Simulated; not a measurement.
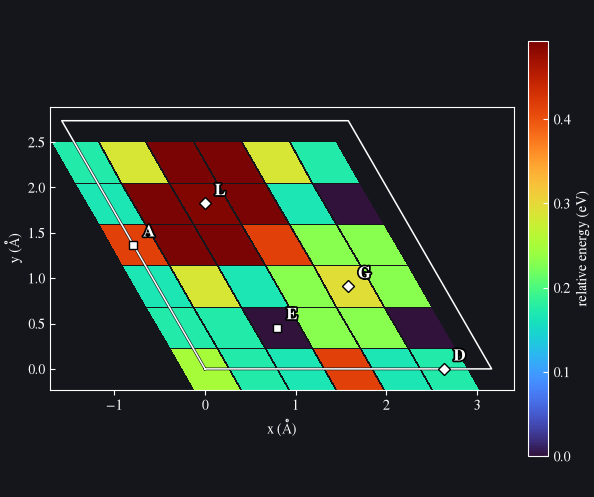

H on a two-dimensional sheet of WS₂ (1H type) (3 atoms of substrate and one adsorbate in a 1 × 1 cell). H is moved over the surface cell; relaxed at each place: the height of the adsorbate's atoms; substrate rigid; the origin of the map has the adsorbate above S3. Places are given modulo a cell vector. The map is drawn in real space over the plane of the surface. The grid has 6 × 6 points; 10 points were computed and 26 follow by symmetry. Energies are in eV, from the lowest grid point. Energies and slopes of some neighbouring points disagree (a jump in structure or state, or too coarse a mesh). At some places the adsorbate sinks to or below the level of the top layer. The magnetic moment jumps between some neighbouring points. With one adsorbate in each 1 × 1 cell, its nearest image is 3.2 Å away, so neighbouring adsorbates interact. All numbers below come from DFT PBE+D3(BJ), scalar-relativistic, plane waves, PAW. Settings: cutoff 420 eV, k-mesh 9×9×1, gaussian smearing 0.05 eV, spin-polarised.

The picture shows one coloured cell a grid point, the outline of one cell of the plane, lettered points.

Rank the lettered points by energy, lowest first.

E (0.000 eV), D (0.175 eV), G (0.295 eV), A (0.416 eV), L (0.488 eV).

PAW datasets: the set soft_1.

Timing: a run of the calculation behind this (4 atoms in its input) took 29 min on one thread of Intel Xeon Platinum 8259CL (Skylake/Cascade Lake). Launch command: `dft run input.yaml --threads 1 --pin off --max-ram 3072MiB --backend cpu --events-out ev --progress --plain --runs-dir out`. The host was shared with other jobs. The program was a development build.
